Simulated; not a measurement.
# Spin-resolved bands of bilayer VO₂

Two sheets of VO₂, cut from the crystal (space group C2/m), with relaxed atoms (a = 2.889 Å and b = 2.889 Å in the plane at 63.1°). The run ends with a net moment of 2.0 μB a cell. Taken from an r²SCAN+U calculation by the program (a plane-wave cutoff of 500 eV and 10 × 10 × 1 k-points). Zero is the highest filled state on the path.

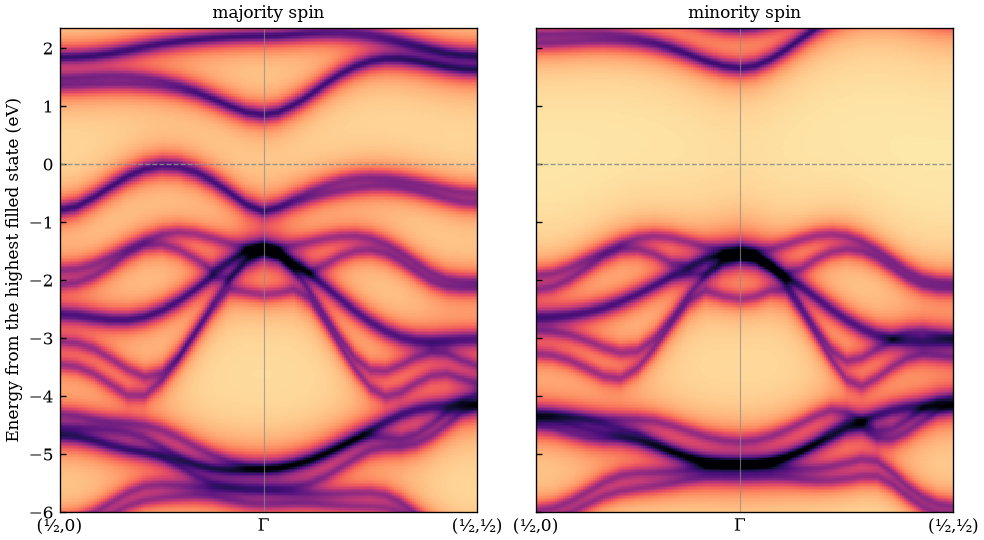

Both spins have a gap on this path: 0.85 eV for the majority, 2.86 eV for the minority. At Γ, 14 majority and 12 minority levels are filled in the window shown. The state was reached from one start with parallel moments; other magnetic orders weren't compared here. For this picture levels are drawn 200 meV wide (full width at half height), and joined by number between the computed points, so a crossing can look like a narrow gap; dark means much weight. Labels in brackets are fractions of the surface cell's reciprocal vectors. Spin–orbit coupling is left out.

Run time: 82 s on 4 threads of Arm Neoverse V2, shared host (SCF, states at listed k-points, fields at the nuclei and DOS, r2SCAN+U, spin-polarised, VO2, 6 atoms, k-mesh 10×10×1, cutoff 500 eV).
